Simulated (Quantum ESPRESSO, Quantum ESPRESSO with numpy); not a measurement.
# Band extrema and thermoelectric coefficients of CdF2, part 6 of 6

Wanted: the gap, valleys, effective masses and constant-relaxation-time transport of CdF2.

Quantum ESPRESSO 7.5; DFT LDA, scalar-relativistic, plane waves, GBRV ultrasoft pseudopotentials.

So far. Step 4 (Ground state): At this level the gap is 2.93 eV on the k-mesh of the self-consistent run, which can miss the band edges. Step 6 (Bands along a path): The path shows an indirect gap of 2.91 eV (valence top at W, conduction bottom at Γ). The least direct gap is 3.30 eV. The relaxed cell has a = 5.307 Å (conventional setting).

**9. Effective masses**

The curvature is taken from levels at small steps around each extremum, in 13 directions and at two step lengths.

bands.in reads:

```
&control
  verbosity = 'high'
   calculation = 'bands'
   prefix = 'x'
   outdir = './tmp'
   pseudo_dir = './pseudo'
/
&system
  nbnd = 22
   ibrav = 0
   nat = 3
   ntyp = 2
   ecutwfc = 45.0
   ecutrho = 270.0
   occupations = 'fixed'
/
&electrons
  diago_full_acc = .true.
  diago_thr_init = 1.0d-9
   conv_thr = 1.0d-12
   mixing_beta = 0.7
   electron_maxstep = 100
/
ATOMIC_SPECIES
 Cd    112.4140  Cd.upf
 F      18.9984  F.upf
CELL_PARAMETERS angstrom
     0.000000000    2.653749197    2.653749197
     2.653749197    0.000000000    2.653749197
     2.653749197    2.653749197    0.000000000
ATOMIC_POSITIONS crystal
 Cd     0.000000000   0.000000000   0.000000000
 F      0.250000000   0.250000000   0.250000000
 F      0.750000000   0.750000000   0.750000000
K_POINTS crystal
 159
   0.000000000  0.000000000  0.000000000 1
   0.000000000  0.003378858  0.003378858 1
   0.003378858  0.000000000  0.003378858 1
   0.003378858  0.003378858  0.000000000 1
   0.002389214  0.002389214  0.004778427 1
  -0.002389214  0.002389214  0.000000000 1
   0.002389214  0.004778427  0.002389214 1
  -0.002389214  0.000000000  0.002389214 1
      [... 151 more points cut here ...]
```

Started as:

```bash
$ OMP_NUM_THREADS=1 mpirun -n 4 pw.x -nk 4 -in bands.in > bands.out
```

What it wrote:

```text
[banner, memory and clock lines left out]
Program PWSCF v.7.5

     Atomic positions and unit cell read from directory:
     ./tmp/x.save/

     Message from routine setup:
     using ibrav=0 with symmetry is DISCOURAGED, use correct ibrav instead

     G-vector sticks info

     bravais-lattice index     =            0
     lattice parameter (alat)  =       7.0921  a.u.
     unit-cell volume          =     252.2355 (a.u.)^3
     number of atoms/cell      =            3
     number of atomic types    =            2
     number of electrons       =        26.00
     number of Kohn-Sham states=           22
     kinetic-energy cutoff     =      45.0000  Ry
     charge density cutoff     =     270.0000  Ry
     Exchange-correlation=  SLA  PZ   NOGX NOGC
                           (   1   1   0   0   0   0   0)

     celldm(1)=   7.092082  celldm(2)=   0.000000  celldm(3)=   0.000000
     celldm(4)=   0.000000  celldm(5)=   0.000000  celldm(6)=   0.000000

     crystal axes: (cart. coord. in units of alat)
               a(1) = (   0.000000   0.707107   0.707107 )
               a(2) = (   0.707107   0.000000   0.707107 )
               a(3) = (   0.707107   0.707107   0.000000 )

     reciprocal axes: (cart. coord. in units 2 pi/alat)
               b(1) = ( -0.707107  0.707107  0.707107 )
               b(2) = (  0.707107 -0.707107  0.707107 )
               b(3) = (  0.707107  0.707107 -0.707107 )

     PseudoPot. # 1 for Cd read from file:
     ./pseudo/Cd.upf
     Pseudo is Ultrasoft + core correction, Zval = 12.0
     Using radial grid of  889 points,  6 beta functions with:
                l(1) =   0
                l(2) =   0
                l(3) =   1
                l(4) =   1
                l(5) =   2
                l(6) =   2
     Q(r) pseudized with  6 coefficients,  rinner =    1.000   1.000   1.000
                                                       1.000   1.000

     PseudoPot. # 2 for F  read from file:
     ./pseudo/F.upf
     Pseudo is Ultrasoft, Zval =  7.0
     Using radial grid of  799 points,  4 beta functions with:
                l(1) =   0
                l(2) =   0
                l(3) =   1
                l(4) =   1
     Q(r) pseudized with  8 coefficients,  rinner =    0.950   0.950   0.950

     atomic species   valence    mass     pseudopotential
     Cd               12.00   112.41400     Cd( 1.00)
     F                 7.00    18.99840     F ( 1.00)

     48 Sym. Ops., with inversion, found

   Cartesian axes

     site n.     atom                  positions (alat units)
         1        Cd     tau(   1) = (   0.0000000   0.0000000   0.0000000  )
         2        F      tau(   2) = (   0.3535534   0.3535534   0.3535534  )
         3        F      tau(   3) = (   1.0606602   1.0606602   1.0606602  )

   Crystallographic axes

     site n.     atom                  positions (cryst. coord.)
         1        Cd     tau(   1) = (  0.0000000  0.0000000  0.0000000  )
         2        F      tau(   2) = (  0.2500000  0.2500000  0.2500000  )
         3        F      tau(   3) = (  0.7500000  0.7500000  0.7500000  )

     number of k points=   159
                       cart. coord. in units 2pi/alat
        k(    1) = (   0.0000000   0.0000000   0.0000000), wk =   0.0125786
        k(    2) = (   0.0047784  -0.0000000   0.0000000), wk =   0.0125786
        k(    3) = (  -0.0000000   0.0047784   0.0000000), wk =   0.0125786
        k(    4) = (   0.0000000  -0.0000000   0.0047784), wk =   0.0125786
        k(    5) = (   0.0033789   0.0033789   0.0000000), wk =   0.0125786
        k(    6) = (   0.0033789  -0.0033789   0.0000000), wk =   0.0125786
        [...]

                       cryst. coord.
        k(    1) = (   0.0000000   0.0000000   0.0000000), wk =   0.0125786
        k(    2) = (   0.0000000   0.0033789   0.0033789), wk =   0.0125786
        k(    3) = (   0.0033789   0.0000000   0.0033789), wk =   0.0125786
        k(    4) = (   0.0033789   0.0033789   0.0000000), wk =   0.0125786
        k(    5) = (   0.0023892   0.0023892   0.0047784), wk =   0.0125786
        k(    6) = (  -0.0023892   0.0023892   0.0000000), wk =   0.0125786
        [...]

     Dense  grid:    18883 G-vectors     FFT dimensions: (  40,  40,  40)

     Smooth grid:    10177 G-vectors     FFT dimensions: (  32,  32,  32)

     Dynamical RAM for                 wfc:       0.43 MB

     Dynamical RAM for     wfc (w. buffer):       0.43 MB

     Dynamical RAM for           str. fact:       0.58 MB

     Dynamical RAM for           local pot:       0.00 MB

     Dynamical RAM for          nlocal pot:       0.67 MB

     Dynamical RAM for                qrad:       2.64 MB

     Dynamical RAM for          rho,v,vnew:       2.33 MB

     Dynamical RAM for           G-vectors:       1.16 MB

     Dynamical RAM for          h,s,v(r/c):       0.09 MB

     Dynamical RAM for          <psi|beta>:       0.01 MB

     Dynamical RAM for                 psi:       0.86 MB

     Dynamical RAM for                hpsi:       0.86 MB

     Dynamical RAM for                spsi:       0.86 MB

     Dynamical RAM for      wfcinit/wfcrot:       0.87 MB

     Dynamical RAM for           addusdens:      13.76 MB

     The potential is recalculated from file :
     ./tmp/x.save/charge-density

     negative rho (up, down):  2.076E-02 0.000E+00
     Starting wfcs are   17 randomized atomic wfcs +    5 random wfcs

     Band Structure Calculation
     Davidson diagonalization with overlap

     Computing kpt #:     1  of    40 on this pool

     Computing kpt #:     2  of    40 on this pool

     Computing kpt #:     3  of    40 on this pool

     Computing kpt #:     4  of    40 on this pool

     Computing kpt #:     5  of    40 on this pool

     Computing kpt #:     6  of    40 on this pool

     Computing kpt #:     7  of    40 on this pool

     Computing kpt #:     8  of    40 on this pool

     Computing kpt #:     9  of    40 on this pool

     Computing kpt #:    10  of    40 on this pool

     Computing kpt #:    11  of    40 on this pool

     Computing kpt #:    12  of    40 on this pool

     Computing kpt #:    13  of    40 on this pool

     Computing kpt #:    14  of    40 on this pool

     Computing kpt #:    15  of    40 on this pool

     Computing kpt #:    16  of    40 on this pool

[...]
Computing kpt #:    33  of    40 on this pool

     Computing kpt #:    34  of    40 on this pool
     c_bands:  2 eigenvalues not converged

     Computing kpt #:    35  of    40 on this pool
     c_bands:  1 eigenvalues not converged

     Computing kpt #:    36  of    40 on this pool

     Computing kpt #:    37  of    40 on this pool

     Computing kpt #:    38  of    40 on this pool

     Computing kpt #:    39  of    40 on this pool

     Computing kpt #:    40  of    40 on this pool

     ethr =  1.00E-09,  avg # of iterations = 54.6

     End of band structure calculation

          k = 0.0000 0.0000 0.0000 (  1243 PWs)   bands (ev):

   -15.7672 -14.4531  -0.7940  -0.7940  -0.7940   0.7128   0.7128   3.8320
     3.8320   3.8320   4.6028   4.6028   4.6028   7.9056  17.4604  17.4604
    17.4604  22.4668  24.9564  24.9564  28.7026  28.7026

          k = 0.0048-0.0000 0.0000 (  1243 PWs)   bands (ev):

   -15.7671 -14.4532  -0.7939  -0.7939  -0.7938   0.7127   0.7128   3.8314
     3.8318   3.8318   4.6028   4.6028   4.6028   7.9063  17.4595  17.4606
    17.4606  22.4681  24.9553  24.9565  28.7021  28.7028

          k =-0.0000 0.0048 0.0000 (  1243 PWs)   bands (ev):

   -15.7671 -14.4532  -0.7939  -0.7939  -0.7938   0.7127   0.7128   3.8314
     3.8318   3.8318   4.6028   4.6028   4.6028   7.9063  17.4595  17.4606
    17.4606  22.4681  24.9553  24.9565  28.7021  28.7028

          k = 0.0000-0.0000 0.0048 (  1243 PWs)   bands (ev):

   -15.7671 -14.4532  -0.7939  -0.7939  -0.7938   0.7127   0.7128   3.8314
     3.8318   3.8318   4.6028   4.6028   4.6028   7.9063  17.4595  17.4606
    17.4606  22.4681  24.9553  24.9565  28.7021  28.7028

     [... levels at further points cut ...]
          k = 0.0103-0.0103-0.0103 (  1249 PWs)   bands (ev):

   -15.7663 -14.4539  -0.7930  -0.7930  -0.7913   0.7124   0.7124   3.8231
     3.8308   3.8308   4.6017   4.6026   4.6026   7.9150  17.4476  17.4640
    17.4640  22.4854  24.9492  24.9492  28.7007  28.7019

     XML data file, pseudopotentials, collected wavefunctions
```

Elapsed: 15 s, on 4 MPI ranks of Arm Neoverse V1, shared host; peak memory 0.08 GiB.

This step gave:

- gap: 2.913 eV
- least direct gap at the extrema: 3.303 eV

Principal masses from central differences at 0.008 and 0.03 1/Å; none where several bands meet, where no mass tensor could be fitted or where the gap at the point is too small for a parabola; 0.04 and 0.08 1/Å away from Γ, extrapolated to zero step, since the plane-wave count jumps with k. Band extrema:

| band | point | k1 | k2 | k3 | valleys in the zone | degeneracy | E - E_VBM (eV) | direct gap there (eV) | m1 (m_e) | m2 (m_e) | m3 (m_e) | DOS mass of one valley (m_e) | conductivity mass (m_e) | non-parabolicity (1/eV) |
| --- | --- | --- | --- | --- | --- | --- | --- | --- | --- | --- | --- | --- | --- | --- |
| conduction | Γ | 0 | 0 | 0 | 1 | 1 | 2.913 | 3.303 | 0.366 | 0.366 | 0.366 | 0.366 | 0.366 | - |
| valence | W | 0.25 | -0.5 | -0.25 | 6 | 1 | 0 | 8.149 | 2.18 | 2.18 | 6.41 | 3.13 | 2.8 | - |
| valence | Γ | 0 | 0 | 0 | 1 | 3 | -0.3903 | 3.303 | - | - | - | - | - | - |

Cartesian directions of the cell. Directional masses, by row:

| band | point | branch from the edge | offset from the edge (eV) | m along 100 (m_e) | m along 010 (m_e) | m along 001 (m_e) | m along 110 (m_e) | m along 101 (m_e) | m along 011 (m_e) | m along 111 (m_e) |
| --- | --- | --- | --- | --- | --- | --- | --- | --- | --- | --- |
| conduction | Γ | 1 | 0 | 0.366 | 0.366 | 0.366 | 0.366 | 0.366 | 0.366 | 0.366 |
| valence | W | 1 | 0 | 2.19 | 6.41 | 2.19 | 3.26 | 2.18 | 3.26 | 2.8 |
| valence | Γ | 1 | 0 | 14.3 | 14.3 | 14.3 | - | - | - | 14.1 |
| valence | Γ | 2 | 0 | 5.06 | 5.06 | 5.06 | 4.86 | 4.86 | 4.86 | 14.1 |
| valence | Γ | 3 | 0 | 5.06 | 5.06 | 5.06 | 3.87 | 3.87 | 3.87 | 3.01 |

Band alignment, in eV, zero at the valence-band maximum:

|  | energy (eV) |
| --- | --- |
| conduction Γ | 2.91 |
| valence W | 0.00 |
| valence Γ | -0.39 |
| valence Γ | -0.39 |
| valence Γ | -0.39 |

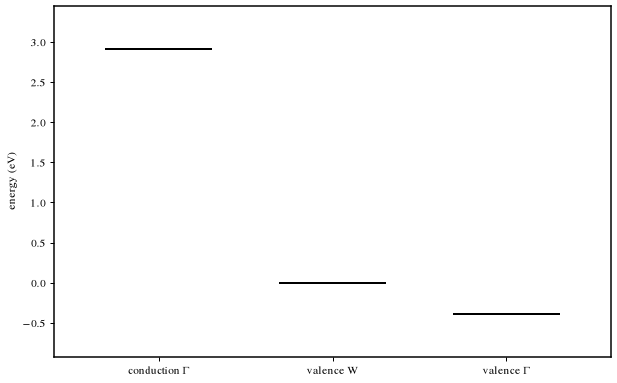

Band alignment.

The refined gap is 2.913 eV, 22 meV under the value on the ground-state mesh, which misses an extremum.

**10. Transport from the interpolated bands**

The bands are interpolated by star functions and summed on a fine mesh. With rigid bands and one relaxation time τ, the Seebeck coefficient is free of τ and the conductivities scale with it.

This step: DFT LDA, scalar-relativistic, plane waves, GBRV ultrasoft pseudopotentials (Quantum ESPRESSO with numpy post-processing).

Numbers from this step:

- hole density-of-states mass at 300 K: 11.2 m_e, all valleys
- electron density-of-states mass at 300 K: 0.368 m_e, all valleys; rough where light
- gap used: 2.913 eV

Rigid bands, constant relaxation time; rows that the mesh does not resolve are left out; x, y and z agree. Transport, by row, the first 40 of 47 rows:

| T (K) | doping (cm^-3, + holes) | mu - E_VBM (eV) | S x (uV/K) | sigma/tau x (1/(Ω m s)) | kappa_e/tau x (W/(m K s)) | S² sigma/tau x (W/(m K² s)) | R_H, B along z (cm³/C) | Lorenz number (1e-8 V²/K²) | conductivity mass (m_e) | minority/majority carriers | mean S with tau ~ 1/DOS (uV/K) |
| --- | --- | --- | --- | --- | --- | --- | --- | --- | --- | --- | --- |
| 300 | -1.00e21 | 3.761 | -12.9 | 5.70e19 | 4.18e14 | 9.54e9 | -0.00624 | 2.44 | 0.494 | 6.10e-64 | -4.5 |
| 300 | -3.00e20 | 3.323 | -26.2 | 1.98e19 | 1.43e14 | 1.36e10 | -0.0208 | 2.41 | 0.427 | 4.70e-56 | -12.7 |
| 300 | -1.00e20 | 3.116 | -52.1 | 7.08e18 | 4.94e13 | 1.92e10 | -0.0625 | 2.33 | 0.398 | 4.30e-52 | -28.9 |
| 300 | -3.00e19 | 3 | -105.7 | 2.20e18 | 1.41e13 | 2.46e10 | -0.208 | 2.13 | 0.383 | 1.30e-49 | -72.7 |
| 300 | -1.00e19 | 2.943 | -178.7 | 7.48e17 | 4.41e12 | 2.39e10 | -0.622 | 1.96 | 0.377 | 3.40e-48 | -132.6 |
| 300 | -3.00e18 | 2.901 | -273.8 | 2.26e17 | 1.27e12 | 1.69e10 | -2.07 | 1.88 | 0.374 | 5.80e-47 | -220.7 |
| 300 | -1.00e18 | 2.87 | -365.9 | 7.54e16 | 4.18e11 | 1.01e10 | -6.21 | 1.85 | 0.374 | 5.90e-46 | -310.6 |
| 300 | -1.00e17 | 2.809 | -563.1 | 7.54e15 | 4.16e10 | 2.39e9 | -62.2 | 1.84 | 0.374 | 6.20e-44 | -506.9 |
| 300 | 1.00e17 | 0.2366 | 1000 | 9.03e14 | 4.51e9 | 9.04e8 | 54 | 1.66 | 3.12 | 6.20e-44 | 945.1 |
| 300 | 1.00e18 | 0.1771 | 801.8 | 9.03e15 | 4.51e10 | 5.81e9 | 5.4 | 1.66 | 3.12 | 6.20e-46 | 746.7 |
| 300 | 3.00e18 | 0.1487 | 707.2 | 2.71e16 | 1.35e11 | 1.36e10 | 1.8 | 1.66 | 3.12 | 6.90e-47 | 652.1 |
| 300 | 1.00e19 | 0.1175 | 603.5 | 9.03e16 | 4.51e11 | 3.29e10 | 0.54 | 1.66 | 3.12 | 6.20e-48 | 548.4 |
| 300 | 3.00e19 | 0.0889 | 509 | 2.71e17 | 1.35e12 | 7.01e10 | 0.18 | 1.66 | 3.12 | 6.80e-49 | 454 |
| 300 | 1.00e20 | 0.0571 | 405.8 | 9.01e17 | 4.51e12 | 1.48e11 | 0.054 | 1.67 | 3.13 | 6.00e-50 | 351.2 |
| 300 | 3.00e20 | 0.0269 | 312.9 | 2.69e18 | 1.35e13 | 2.63e11 | 0.018 | 1.68 | 3.14 | 6.20e-51 | 259.1 |
| 300 | 1.00e21 | -0.0102 | 214.7 | 8.79e18 | 4.48e13 | 4.05e11 | 0.00536 | 1.7 | 3.21 | 4.40e-52 | 163.9 |
| 600 | -1.00e21 | 3.758 | -25.2 | 5.69e19 | 8.24e14 | 3.62e10 | -0.00624 | 2.41 | 0.495 | 8.00e-32 | -10.7 |
| 600 | -3.00e20 | 3.318 | -51.7 | 1.96e19 | 2.74e14 | 5.25e10 | -0.0208 | 2.32 | 0.43 | 1.30e-27 | -28.6 |
| 600 | -1.00e20 | 3.105 | -98.4 | 6.99e18 | 9.02e13 | 6.77e10 | -0.0625 | 2.15 | 0.403 | 2.50e-25 | -62.8 |
| 600 | -3.00e19 | 2.976 | -175.9 | 2.16e18 | 2.56e13 | 6.70e10 | -0.208 | 1.97 | 0.391 | 1.00e-23 | -130.8 |
| 600 | -1.00e19 | 2.898 | -261.5 | 7.29e17 | 8.27e12 | 4.99e10 | -0.624 | 1.89 | 0.386 | 1.30e-22 | -211 |
| 600 | -3.00e18 | 2.828 | -361.8 | 2.20e17 | 2.45e12 | 2.88e10 | -2.08 | 1.86 | 0.385 | 1.70e-21 | -308.9 |
| 600 | -1.00e18 | 2.769 | -455.5 | 7.33e16 | 8.12e11 | 1.52e10 | -6.24 | 1.84 | 0.384 | 1.60e-20 | -401.8 |
| 600 | -1.00e17 | 2.649 | -653.5 | 7.34e15 | 8.10e10 | 3.13e9 | -62.4 | 1.84 | 0.384 | 1.70e-18 | -599.4 |
| 600 | 1.00e17 | 0.5324 | 1076 | 7.28e14 | 5.56e9 | 8.43e8 | 61.7 | 1.27 | 3.87 | 1.70e-18 | 1031 |
| 600 | 1.00e18 | 0.4134 | 878 | 7.28e15 | 5.56e10 | 5.61e9 | 6.17 | 1.27 | 3.87 | 1.70e-20 | 832.4 |
| 600 | 3.00e18 | 0.3566 | 783.3 | 2.18e16 | 1.67e11 | 1.34e10 | 2.06 | 1.27 | 3.87 | 1.80e-21 | 737.7 |
| 600 | 1.00e19 | 0.2943 | 679.6 | 7.27e16 | 5.56e11 | 3.36e10 | 0.617 | 1.27 | 3.87 | 1.70e-22 | 634 |
| 600 | 3.00e19 | 0.2374 | 585 | 2.18e17 | 1.67e12 | 7.46e10 | 0.206 | 1.27 | 3.88 | 1.80e-23 | 539.4 |
| 600 | 1.00e20 | 0.1747 | 481.3 | 7.26e17 | 5.55e12 | 1.68e11 | 0.0618 | 1.28 | 3.88 | 1.60e-24 | 435.9 |
| 600 | 3.00e20 | 0.1168 | 387 | 2.17e18 | 1.66e13 | 3.24e11 | 0.0207 | 1.28 | 3.9 | 1.80e-25 | 342 |
| 600 | 1.00e21 | 0.0508 | 284.5 | 7.09e18 | 5.51e13 | 5.74e11 | 0.00626 | 1.3 | 3.98 | 1.50e-26 | 240.8 |
| 900 | -3.00e20 | 3.308 | -76 | 1.95e19 | 3.90e14 | 1.12e11 | -0.0208 | 2.22 | 0.434 | 5.80e-18 | -44.3 |
| 900 | -1.00e20 | 3.086 | -136.2 | 6.88e18 | 1.26e14 | 1.28e11 | -0.0625 | 2.04 | 0.409 | 3.00e-16 | -93.7 |
| 900 | -3.00e19 | 2.937 | -223.7 | 2.12e18 | 3.65e13 | 1.06e11 | -0.208 | 1.91 | 0.399 | 6.90e-15 | -174 |
| 900 | -1.00e19 | 2.835 | -313.1 | 7.12e17 | 1.19e13 | 6.98e10 | -0.625 | 1.86 | 0.396 | 7.80e-14 | -260.5 |
| 900 | -3.00e18 | 2.735 | -414.9 | 2.14e17 | 3.56e12 | 3.69e10 | -2.08 | 1.85 | 0.394 | 9.30e-13 | -361.1 |
| 900 | -1.00e18 | 2.648 | -509.1 | 7.15e16 | 1.18e12 | 1.85e10 | -6.25 | 1.84 | 0.394 | 8.60e-12 | -454.8 |
| 900 | -1.00e17 | 2.469 | -707.2 | 7.15e15 | 1.18e11 | 3.58e9 | -62.5 | 1.84 | 0.394 | 8.70e-10 | -652.8 |
| 900 | 1.00e17 | 0.8507 | 1118 | 5.81e14 | 6.26e9 | 7.26e8 | 74.4 | 1.2 | 4.85 | 8.70e-10 | - |

Mean of the diagonal. The Seebeck coefficient by p-type doping:

| p-type doping (cm^-3) | 300 K (μV/K) | 600 K (μV/K) | 900 K (μV/K) |
| --- | --- | --- | --- |
| 1.0e17 | 1000 | 1076 | 1118 |
| 1.0e18 | 802 | 878 | 920 |
| 3.0e18 | 707 | 783 | 825 |
| 1.0e19 | 604 | 680 | 722 |
| 3.0e19 | 509 | 585 | 627 |
| 1.0e20 | 406 | 481 | 523 |
| 3.0e20 | 313 | 387 | 429 |
| 1.0e21 | 215 | 284 | 326 |

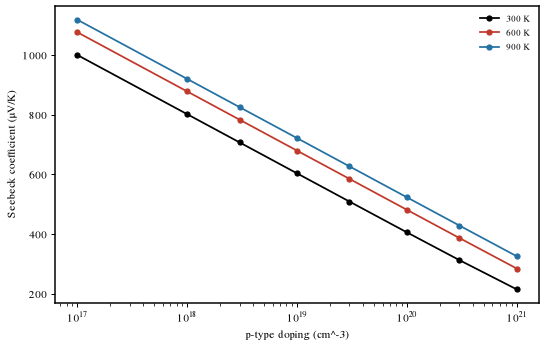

Seebeck coefficient, plotted against p-type doping.

The density of states has structure finer than the step of the table below, so its rows give means over 0.25 eV, whole bins alone (the curve runs from -1.5 to 4.4 eV). Peaks (eV: height): -0.440: 14.7, -0.400: 13.6.

Density of states against energy, zero at the valence-band maximum; means over each step:

| energy (eV) | density of states (states/eV/cell) |
| --- | --- |
| -1.25 | 1.78 |
| -1.00 | 1.23 |
| -0.75 | 2.24 |
| -0.50 | 8.21 |
| -0.25 | 6.70 |
| 0.00 | 1.33 |
| 0.25 | 0 |
| 0.50 | 0 |
| 0.75 | 0 |
| 1.00 | 0 |
| 1.25 | 0 |
| 1.50 | 0 |
| 1.75 | 0 |
| 2.00 | 0 |
| 2.25 | 0 |
| 2.50 | 0 |
| 2.75 | 0 |
| 3.00 | 0.0159 |
| 3.25 | 0.0383 |
| 3.50 | 0.0565 |
| 3.75 | 0.0750 |
| 4.00 | 0.0949 |
| 4.25 | 0.115 |

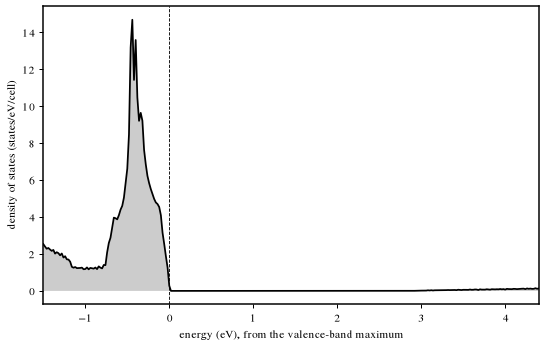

Density of states, plotted against energy.

Settings: bands on 18×18×18 points, 1247 star functions (5 a point), sums on 108×108×108; no shift of the gap.

The thermal density-of-states mass of electrons, 0.37 mₑ, agrees with 0.37 mₑ from the curvature and the valley count.

**11. Outcome**

| Quantity | Value |
| --- | --- |
| gap | 2.913 eV, indirect |
| valence-band maximum | W |
| conduction-band minimum | Γ |
| electron masses (mₑ) | 0.366, 0.366, 0.366 |
| hole masses (mₑ) | 2.18, 2.18, 6.41 |
| hole valleys | 6 |
| Seebeck coefficient at 300 K, n-type 1e19 cm⁻³ (x, y, z) | -179, -179, -179 µV/K |
| Seebeck coefficient at 300 K, p-type 1e19 cm⁻³ (x, y, z) | 604, 604, 604 µV/K |

CdF2 has an indirect gap of 2.91 eV at this level, from W to Γ, with conductivity masses of 0.37 mₑ (from the curvature) for electrons and 2.8 mₑ for holes. The conduction valley is nearly isotropic. At 1e20 cm⁻³ and 300 K the power factor over τ is larger for holes, by a factor of 7.7; equal relaxation times are assumed, which favours heavy bands. Between 1e17 and 1e18 cm⁻³ the Seebeck coefficient of holes falls by 198 µV/K, the (k/e) ln 10 = 198 µV/K a decade of a non-degenerate gas. Semilocal functionals usually give gaps that are too small, and light masses that are too light along with them. Spin–orbit coupling is left out, which can shift and split bands of the heavier elements.

[Launcher and loader lines and one remark on files are left out of these logs.]

[Logs are printed without paths, hosts, clocks, repeated set-up lines and the standing remarks that a program may print on its own settings, such as how far it seeks lower states.]

[Hosts, paths, dates, database ids (printed as entryN), source tags and the programs' standing remarks are cut or masked in the printed files.]
